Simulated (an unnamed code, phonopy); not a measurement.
# How Be2C (Fm-3m) expands on warming, part 3 of 3

Aim: the lattice, expansion, heat capacity and bulk modulus of Be2C as it warms.

Measurements to reproduce:
- heat capacity C_P per formula unit 43.3 J/mol/K near room temperature (given in “High-Throughput Prediction of Finite-Temperature Properties using the Quasi-Harmonic Approximation”, 2016, arXiv:1603.06924)

unnamed code; DFT RPBE, scalar-relativistic, plane waves, PAW.

So far, principal linear expansion coefficients at 298 K (× 1e-6/K): step 5 (the quasi-harmonic study, q-mesh 2×2×2) 7.78. Also isothermal bulk modulus at 298 K (GPa): step 5 184. The relaxed cell has a = 4.359 Å (conventional setting).

The database entry behind the starting cell differs from later determinations by our own check (0.1 to 0.3 % short, probably kX units), so it need not match the best structure at ambient conditions.

**7. The quasi-harmonic study, q-mesh 4×4×4**

Thermal expansion follows from how the free energy of the vibrations (and of the electrons in a metal) changes with strain, so the program makes strained cells, their phonons and a fit in one run.

This step: DFT RPBE, scalar-relativistic, plane waves, PAW (unnamed code).

The input, input.yaml:

```yaml
crystal:
  lattice:
    - [0.0, 2.1793649655, 2.1793649655]
    - [2.1793649655, 0.0, 2.1793649655]
    - [2.1793649655, 2.1793649655, 0.0]
  atoms:
    - { symbol: Be, position: [0.25, 0.25, 0.25] }
    - { symbol: Be, position: [0.75, 0.75, 0.75] }
    - { symbol: C, position: [0.0, 0.0, 0.0] }
kpoints:
  mp_grid: { grid: [12, 12, 12] }
hamiltonian:
  xc: rpbe
scf:
  occupations: { method: fixed }
output:
  eigenvalues: true
phonons:
  method: dfpt
  qmesh: [4, 4, 4]
  temperatures: { t_max: 1200.0, t_step: 50 }
  thermal_expansion: {}
```

Run with:

```
> dft run input.yaml --threads 4 --pin off --max-ram 8192MiB --backend cpu --events-out ev --progress --plain --runs-dir out
```

Numbers of over 12 decimals in the logs are rounded to 6 here.

Log:

```text
[...]
Crystal: 3 atoms, lattice volume = 20.702 Å³
Basis set: ecut = 487.2 eV, 531 PW (Γ), exchange–correlation on 48×48×48 points (8 copies of the dense FFT grid, shifted against one another)
Bands: 8, of which v1, the nominal top of the filled ones, is band 4 counted from 1 (3 counted from 0)
Symmetry: 48 space group operations
[...]
k-points: 72 of 1728
[...]
SCF iter   1: F=—  HF=-440.224602 eV  |F-HF|=—  |Δ(HF+E_count)|=         —  Δρ=2.43e-3  dr2=5.91e-4  ethr=1.77e-3  ⟨swp⟩=4.3  Hψ=3804  notcnv=0  defer=77
[...]
SCF iter   7: F=-440.224895 eV  HF=-440.224895 eV  |F-HF|=1.71e-13  |Δ(HF+E_count)|=  6.54e-11  Δρ=7.84e-8  dr2=1.15e-12  ethr=1.00e-12  ⟨swp⟩=5.9  Hψ=2806  notcnv=0
SCF 1 converged in 7 iterations: F = -440.224895 eV  dr2 = 1.15e-12
[...]
relax step   1: F+E_penalty+E_count = -440.22489526 eV  Δ(F+E_penalty+E_count) = +0.000e0 eV  max|allowed force component| = 3.392e-17 eV/Å  Δτ_max = 0.0000 Å  (7 SCF iters, accepted)
SCF converged after 7 iterations
Free energy (F): -440.224895 eV
[...]
Internal energy: -440.224895 eV  (E = F + TS)
E sigma→0 (E₀):  -440.224895 eV
Fermi energy:    9.457214 eV
[...]
--- Stress (GPa, compression-positive) ---
       -0.002770       0.000000       0.000000
        0.000000      -0.002770       0.000000
        0.000000       0.000000      -0.002770
  P = ⅓ Tr σ = -0.0028 GPa (-0.028 kbar)
--- Band table (eV; the first three rows and the last of 72) ---
[...]
── thermal expansion: 3 new cells, 3 in all ──
thermal expansion: relaxation of cell 2
thermal expansion: relaxation of cell 3
── thermal expansion: 2 new cells, 5 in all ──
thermal expansion: relaxation of cell 4
thermal expansion: lower-state search of cell 4
thermal expansion: electrons of cell 4
thermal expansion: phonons of cell 4
thermal expansion: relaxation of cell 5
thermal expansion: electrons of cell 1
thermal expansion: electrons of cell 2
thermal expansion: electrons of cell 3
thermal expansion: electrons of cell 5
thermal expansion: phonons of cell 5
── thermal expansion: 6 new cells, 11 in all ──
thermal expansion: relaxation of cell 6
thermal expansion: relaxation of cell 7
thermal expansion: relaxation of cell 8
thermal expansion: relaxation of cell 9
thermal expansion: relaxation of cell 10
thermal expansion: relaxation of cell 11
thermal expansion: electrons of cell 6
thermal expansion: electrons of cell 7
thermal expansion: electrons of cell 8
thermal expansion: electrons of cell 9
thermal expansion: electrons of cell 10
thermal expansion: electrons of cell 11
thermal expansion: phonons of cell 6
thermal expansion: phonons of cell 7
thermal expansion: phonons of cell 8
--- Relaxed structure (1 steps of the walk, 1 accepted, 0 SCFs on fresh bases) ---
  F+E_penalty+E_count = -440.22489526 eV   max|allowed force component| = 3.392e-17 eV/Å
  atoms:
    - { symbol: Be, position: [0.25, 0.25, 0.25] }
    - { symbol: Be, position: [0.750000, 0.750000, 0.750000] }
    - { symbol: C, position: [0.0, 0.0, 0.0] }
--- Thermal expansion: 11 cells in 3 rounds, 0 GPa ---
  no lower state was reached at cell 4
  without vibrations: a 3.08207, b 3.08207, c 3.08207 Å, V 20.7020 Å³, B 194.28 GPa
  at 0 K: a 3.09988, b 3.09988, c 3.09988 Å, V 21.0630 Å³, B 187.08 GPa
  zero-point expansion: a +0.578, b +0.578, c +0.578, V +1.743 %
[...]
0.00    3.09988    3.09988    3.09988    21.0630 |    0.00    0.00    0.00    0.00 |    8.81 |     0.000     0.000 |   187.08   187.08
   150.00    3.10016    3.10016    3.10016    21.0686 |    2.38    2.38    2.38    7.15 |   15.94 |    12.102    12.084 |   186.64   186.92
   298.15    3.10260    3.10260    3.10260    21.1185 |    7.92    7.92    7.92   23.77 |       - |    40.862    40.468 |   183.86   185.65
   400.00    3.10551    3.10551    3.10551    21.1779 |   10.29   10.29   10.29   30.86 |   27.62 |    53.058    52.178 |   181.19   184.24
   550.00    3.11083    3.11083    3.11083    21.2870 |   12.37   12.37   12.37   37.10 |   31.69 |    63.233    61.517 |   176.81   181.75
   700.00    3.11693    3.11693    3.11693    21.4125 |   13.67   13.67   13.67   41.01 |   34.64 |    68.893    66.280 |   172.15   178.94
   850.00    3.12356    3.12356    3.12356    21.5495 |   14.64   14.64   14.64   43.92 |   36.98 |    72.518    68.958 |   167.30   175.93
  1000.00    3.13063    3.13063    3.13063    21.6960 |   15.47   15.47   15.47   46.42 |   38.97 |    75.162    70.593 |   162.26   172.76
  1150.00    3.13809    3.13809    3.13809    21.8515 |   16.26   16.26   16.26   48.79 |   40.75 |    77.316    71.658 |   157.05   169.45
  1200.00    3.14067    3.14067    3.14067    21.9053 |   16.53   16.53   16.53   49.58 |   41.32 |    77.974    71.932 |   155.28   168.32
[...]
vibrations' free energy: its fit leaves 0.0002 meV an atom at the most
[...]
free energies summed between the sampled wave vectors
[...]
band gaps on the cells' k-points are 1.109 to 1.163 eV
```

Elapsed: 5.1 min, on 4 threads of Intel Xeon Platinum 8488C (Sapphire Rapids), shared host; peak memory 1.2 GiB; 19 min of CPU time.

This step gave:

```yaml
volume_expansion_coefficient_at_298_k: 23.77 1e-6/K
c_p_at_298_k: 13.62 J/mol-atom/K
entropy_at_298_k: 7.168 J/mol-atom/K
isothermal_bulk_modulus_at_298_k: 183.9 GPa
grueneisen_parameter_at_298_k: 1.373
volume_at_298_k: 7.040 Å³/atom
principal_linear_expansion_coefficients_at_298_k: 7.923, 7.923, 7.923 1e-6/K
```

Strained cells of the study; zero-point energy where phonons were solved; the pressures are stresses at a fixed cutoff and can carry an offset from the finite basis. Expansion cells, by row:

```csv
cell,|a| (Å),|b| (Å),|c| (Å),V (Å³/atom),E - E_lowest (meV/atom),"pressure, compression positive (GPa)",gap (eV),zero-point energy (meV/atom)
1,3.082,3.082,3.082,6.901,0,-0.013,1.151,-
2,3.107,3.107,3.107,7.068,2.365,-4.466,1.142,-
3,3.058,3.058,3.058,6.738,2.417,4.829,1.161,-
4,3.082,3.082,3.082,6.902,0,-0.038,1.151,111.8
5,3.098,3.098,3.098,7.006,0.947,-2.868,1.145,109.7
6,3.121,3.121,3.121,7.163,5.697,-6.788,1.136,106.5
7,3.14,3.14,3.14,7.297,12.67,-9.839,1.128,103.9
8,3.159,3.159,3.159,7.433,22.28,-12.69,1.12,101.3
9,3.052,3.052,3.052,6.698,3.767,6.085,1.163,-
10,3.067,3.067,3.067,6.799,0.926,2.945,1.157,-
11,3.185,3.185,3.185,7.613,38.45,-16.07,1.109,-
```

Quasi-harmonic; a, b, c are the run's own cell vectors. Expansion, by row:

| T (K) | a (Å) | b (Å) | c (Å) | alpha (deg) | beta (deg) | gamma (deg) | cell volume (Å³/cell) | alpha_a (1e-6/K) | alpha_b (1e-6/K) | alpha_c (1e-6/K) | alpha_V (1e-6/K) | C_P (J/mol-atom/K) | C_V (J/mol-atom/K) | S (J/mol-atom/K) | B_T (GPa) | B_S (GPa) | Grueneisen | extrapolation | fit error (1e-6/K) |
| --- | --- | --- | --- | --- | --- | --- | --- | --- | --- | --- | --- | --- | --- | --- | --- | --- | --- | --- | --- |
| 0 | 3.1 | 3.1 | 3.1 | 60 | 60 | 60 | 21.06 | 0 | 0 | 0 | 0 | 0 | 0 | 0 | 187.1 | 187.1 | - | 0 | 0 |
| 50 | 3.1 | 3.1 | 3.1 | 60 | 60 | 60 | 21.06 | 0.05 | 0.05 | 0.05 | 0.14 | 0.085 | 0.085 | 0.024 | 187.1 | 187.1 | 1.285 | 0 | 0 |
| 100 | 3.1 | 3.1 | 3.1 | 60 | 60 | 60 | 21.06 | 0.71 | 0.71 | 0.71 | 2.12 | 1.201 | 1.2 | 0.323 | 187 | 187.1 | 1.4 | 0 | 0 |
| 150 | 3.1 | 3.1 | 3.1 | 60 | 60 | 60 | 21.07 | 2.38 | 2.38 | 2.38 | 7.15 | 4.034 | 4.028 | 1.3 | 186.6 | 186.9 | 1.402 | 0 | 0 |
| 200 | 3.101 | 3.101 | 3.101 | 60 | 60 | 60 | 21.08 | 4.45 | 4.45 | 4.45 | 13.36 | 7.588 | 7.56 | 2.944 | 185.9 | 186.6 | 1.39 | 0 | 0 |
| 250 | 3.102 | 3.102 | 3.102 | 60 | 60 | 60 | 21.1 | 6.38 | 6.38 | 6.38 | 19.13 | 10.93 | 10.86 | 5.005 | 185 | 186.2 | 1.38 | 0 | 0.01 |
| 298.1 | 3.103 | 3.103 | 3.103 | 60 | 60 | 60 | 21.12 | 7.92 | 7.92 | 7.92 | 23.77 | 13.62 | 13.49 | 7.168 | 183.9 | 185.7 | 1.373 | 0 | 0.01 |
| 300 | 3.103 | 3.103 | 3.103 | 60 | 60 | 60 | 21.12 | 7.98 | 7.98 | 7.98 | 23.93 | 13.71 | 13.58 | 7.252 | 183.8 | 185.6 | 1.373 | 0 | 0.01 |
| 350 | 3.104 | 3.104 | 3.104 | 60 | 60 | 60 | 21.15 | 9.26 | 9.26 | 9.26 | 27.78 | 15.94 | 15.73 | 9.54 | 182.6 | 185 | 1.369 | 0 | 0.01 |
| 400 | 3.106 | 3.106 | 3.106 | 60 | 60 | 60 | 21.18 | 10.29 | 10.29 | 10.29 | 30.86 | 17.69 | 17.39 | 11.79 | 181.2 | 184.2 | 1.367 | 0 | 0.01 |
| 450 | 3.107 | 3.107 | 3.107 | 60 | 60 | 60 | 21.21 | 11.11 | 11.11 | 11.11 | 33.34 | 19.07 | 18.69 | 13.95 | 179.8 | 183.5 | 1.366 | 0 | 0.01 |
| 500 | 3.109 | 3.109 | 3.109 | 60 | 60 | 60 | 21.25 | 11.8 | 11.8 | 11.8 | 35.39 | 20.18 | 19.7 | 16.02 | 178.3 | 182.6 | 1.366 | 0 | 0.01 |
| 550 | 3.111 | 3.111 | 3.111 | 60 | 60 | 60 | 21.29 | 12.37 | 12.37 | 12.37 | 37.1 | 21.08 | 20.51 | 17.99 | 176.8 | 181.8 | 1.367 | 0 | 0.01 |
| 600 | 3.113 | 3.113 | 3.113 | 60 | 60 | 60 | 21.33 | 12.86 | 12.86 | 12.86 | 38.57 | 21.82 | 21.15 | 19.86 | 175.3 | 180.8 | 1.369 | 0 | 0.01 |
| 650 | 3.115 | 3.115 | 3.115 | 60 | 60 | 60 | 21.37 | 13.29 | 13.29 | 13.29 | 39.86 | 22.44 | 21.67 | 21.63 | 173.7 | 179.9 | 1.371 | 0 | 0.01 |
| 700 | 3.117 | 3.117 | 3.117 | 60 | 60 | 60 | 21.41 | 13.67 | 13.67 | 13.67 | 41.01 | 22.96 | 22.09 | 23.31 | 172.2 | 178.9 | 1.373 | 0 | 0.01 |
| 750 | 3.119 | 3.119 | 3.119 | 60 | 60 | 60 | 21.46 | 14.02 | 14.02 | 14.02 | 42.05 | 23.42 | 22.45 | 24.91 | 170.6 | 178 | 1.376 | 0 | 0.01 |
| 800 | 3.121 | 3.121 | 3.121 | 60 | 60 | 60 | 21.5 | 14.34 | 14.34 | 14.34 | 43.01 | 23.82 | 22.74 | 26.43 | 168.9 | 176.9 | 1.379 | 0 | 0.01 |
| 850 | 3.124 | 3.124 | 3.124 | 60 | 60 | 60 | 21.55 | 14.64 | 14.64 | 14.64 | 43.92 | 24.17 | 22.99 | 27.89 | 167.3 | 175.9 | 1.383 | 0 | 0.02 |
| 900 | 3.126 | 3.126 | 3.126 | 60 | 60 | 60 | 21.6 | 14.93 | 14.93 | 14.93 | 44.78 | 24.49 | 23.2 | 29.28 | 165.6 | 174.9 | 1.386 | 0 | 0.02 |
| 950 | 3.128 | 3.128 | 3.128 | 60 | 60 | 60 | 21.65 | 15.21 | 15.21 | 15.21 | 45.62 | 24.78 | 23.38 | 30.61 | 164 | 173.8 | 1.39 | 0 | 0.02 |
| 1000 | 3.131 | 3.131 | 3.131 | 60 | 60 | 60 | 21.7 | 15.47 | 15.47 | 15.47 | 46.42 | 25.05 | 23.53 | 31.89 | 162.3 | 172.8 | 1.394 | 0 | 0.02 |
| 1050 | 3.133 | 3.133 | 3.133 | 60 | 60 | 60 | 21.75 | 15.74 | 15.74 | 15.74 | 47.22 | 25.31 | 23.66 | 33.12 | 160.5 | 171.7 | 1.398 | 0 | 0.01 |
| 1100 | 3.136 | 3.136 | 3.136 | 60 | 60 | 60 | 21.8 | 16 | 16 | 16 | 48.01 | 25.55 | 23.78 | 34.3 | 158.8 | 170.6 | 1.403 | 0 | 0.01 |
| 1150 | 3.138 | 3.138 | 3.138 | 60 | 60 | 60 | 21.85 | 16.26 | 16.26 | 16.26 | 48.79 | 25.77 | 23.89 | 35.44 | 157.1 | 169.4 | 1.407 | 0 | 0.02 |
| 1200 | 3.141 | 3.141 | 3.141 | 60 | 60 | 60 | 21.91 | 16.53 | 16.53 | 16.53 | 49.58 | 25.99 | 23.98 | 36.54 | 155.3 | 168.3 | 1.412 | 0 | 0.02 |

Table of expansion coefficient by temperature; values in 1e-6/K:

```
temperature (K)  volume  principal 1
              0       0            0
            150    7.15         2.38
            298    23.8         7.92
            350    27.8         9.26
            500    35.4         11.8
            650    39.9         13.3
            800    43.0         14.3
            900    44.8         14.9
           1050    47.2         15.7
           1200    49.6         16.5
```

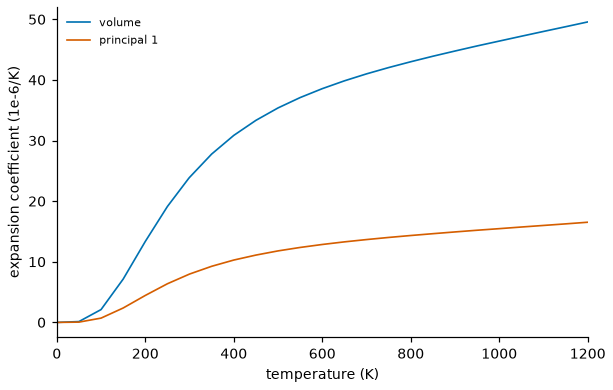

Expansion coefficient, plotted against temperature.

Changing the q-mesh (2×2×2 → 4×4×4) takes the volume expansion at 298 K from 23.3 to 23.8 × 10⁻⁶/K and B_T from 184 to 184 GPa.

**8. Free-energy fit**

This step: DFT RPBE, scalar-relativistic, plane waves, PAW (phonopy 4.10.0).

Numbers from this step:

```yaml
volume_expansion_coefficient_at_300_k: 23.77 1e-6/K
isothermal_bulk_modulus_at_300_k: 183.8 GPa
c_p_at_300_k: 13.66 J/mol-atom/K
grueneisen_parameter_at_300_k: 1.364
```

Energy (each curve on its own zero) against volume; values in meV/atom:

```csv
volume (Å³/atom),static,F at 0 K,F at 300 K,F at 1200 K
6.902,0,5.18,6.01,15.9
7.006,0.95,3.98,4.5,10.5
7.163,5.7,5.58,5.6,5.57
7.297,12.7,9.92,9.49,4.25
7.433,22.3,16.9,16,5.36
```

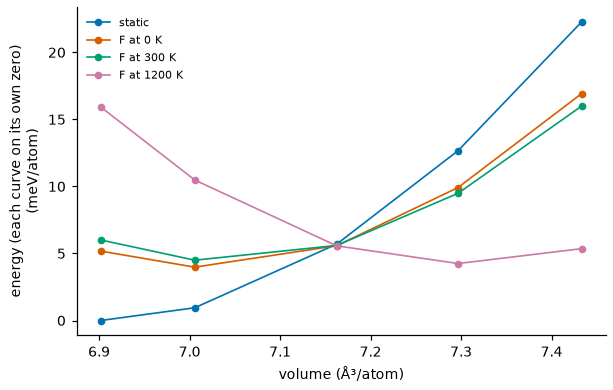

Energy (each curve on its own zero), plotted against volume.

Phonopy-qha, vinet fit of F(V) at each temperature. Qha vinet, by row:

| T (K) | fitted volume (Å³/atom) | alpha_V (1e-6/K) | B_T (GPa) | C_P (J/mol-atom/K) | Grueneisen |
| --- | --- | --- | --- | --- | --- |
| 100 | 7.021 | 2.65 | 187 | 1.238 | 1.748 |
| 150 | 7.023 | 7.35 | 186.6 | 3.981 | 1.44 |
| 200 | 7.027 | 13.28 | 185.9 | 7.498 | 1.382 |
| 250 | 7.032 | 18.96 | 185 | 10.85 | 1.368 |
| 300 | 7.04 | 23.77 | 183.8 | 13.66 | 1.364 |
| 350 | 7.049 | 27.65 | 182.5 | 15.9 | 1.363 |
| 400 | 7.059 | 30.76 | 181.2 | 17.67 | 1.362 |
| 450 | 7.071 | 33.27 | 179.8 | 19.07 | 1.363 |
| 500 | 7.083 | 35.33 | 178.3 | 20.18 | 1.364 |
| 550 | 7.096 | 37.06 | 176.8 | 21.08 | 1.366 |
| 600 | 7.109 | 38.54 | 175.3 | 21.82 | 1.368 |
| 650 | 7.123 | 39.83 | 173.7 | 22.45 | 1.37 |
| 700 | 7.138 | 40.99 | 172.2 | 22.97 | 1.373 |
| 750 | 7.152 | 42.03 | 170.6 | 23.43 | 1.376 |
| 800 | 7.168 | 43 | 168.9 | 23.83 | 1.379 |
| 850 | 7.183 | 43.91 | 167.3 | 24.18 | 1.383 |
| 900 | 7.199 | 44.78 | 165.7 | 24.5 | 1.386 |
| 950 | 7.215 | 45.61 | 164 | 24.79 | 1.39 |
| 1000 | 7.232 | 46.42 | 162.3 | 25.06 | 1.394 |
| 1050 | 7.249 | 47.21 | 160.6 | 25.31 | 1.399 |
| 1100 | 7.266 | 48 | 158.8 | 25.55 | 1.403 |
| 1150 | 7.284 | 48.79 | 157.1 | 25.78 | 1.408 |

The volume expansion coefficient by temperature; values in 1e-6/K:

```csv
temperature (K),"phonopy-qha, Vinet",unnamed code's own study
100,2.65,2.12
150,7.35,7.15
200,13.3,13.4
250,19.0,19.1
300,23.8,23.9
350,27.6,27.8
400,30.8,30.9
450,33.3,33.3
500,35.3,35.4
550,37.1,37.1
600,38.5,38.6
650,39.8,39.9
700,41.0,41.0
750,42.0,42.0
800,43,43.0
850,43.9,43.9
900,44.8,44.8
950,45.6,45.6
1000,46.4,46.4
1050,47.2,47.2
1100,48,48.0
1150,48.8,48.8
```

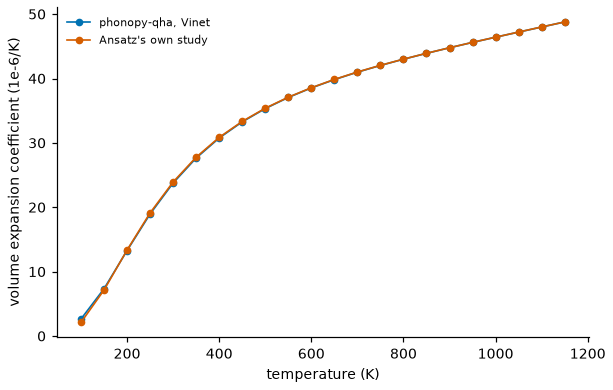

Volume expansion coefficient, plotted against temperature.

The fit gives a volume expansion of 23.8 × 10⁻⁶/K at 300 K, against 23.8 at 298 K from the study itself, whose static fit uses more cells.

**9. Results**

| Item | Value |
| --- | --- |
| settings of these figures | RPBE, 487.2 eV, k 12×12×12, q 4×4×4 |
| volume expansion coefficient at 298 K | 23.77 1e-6/K |
| C_P at 298 K | 13.62 J/mol-atom/K |
| entropy at 298 K | 7.168 J/mol-atom/K |
| isothermal bulk modulus at 298 K | 183.9 GPa |
| Grüneisen parameter at 298 K | 1.373 |
| volume at 298 K | 7.040 Å³/atom |
| principal linear expansion coefficients at 298 K | 7.923, 7.923, 7.923 1e-6/K |

**Reading.** Near room temperature Be2C expands by 23.8 × 10⁻⁶/K in volume by RPBE, with C_P = 13.6 J/(mol K) per mole of atoms and B_T = 184 GPa. C_P at room temperature is 55 % of the classical 3R an atom, so the stiffest modes are still partly frozen out. A measured heat capacity per formula unit near room temperature is 43.3 J/mol/K (arXiv:1603.06924); the calculated 40.9 J/mol/K differs by -6 %. Changing the q-mesh moves the volume expansion at 298 K between 23.3 and 23.8 × 10⁻⁶/K, while the CPU time spans a factor of 4.5. The interpolation has no quadrupole term, so branches near the zone centre are less sure, since this crystal has sites that are not centres of inversion. The PAW files were made for PBE and are used here under another functional, for which the program regenerates the frozen cores.

[Logs are printed without paths, hosts, clocks, repeated set-up lines and the standing remarks that a program may print on its own settings, such as how far it seeks lower states.]

[Hosts, paths, dates, database ids (printed as entryN), source tags and the programs' standing remarks are cut or masked in the printed files.]

[A step with changed settings may run another functional than the one named; its input shows which.]
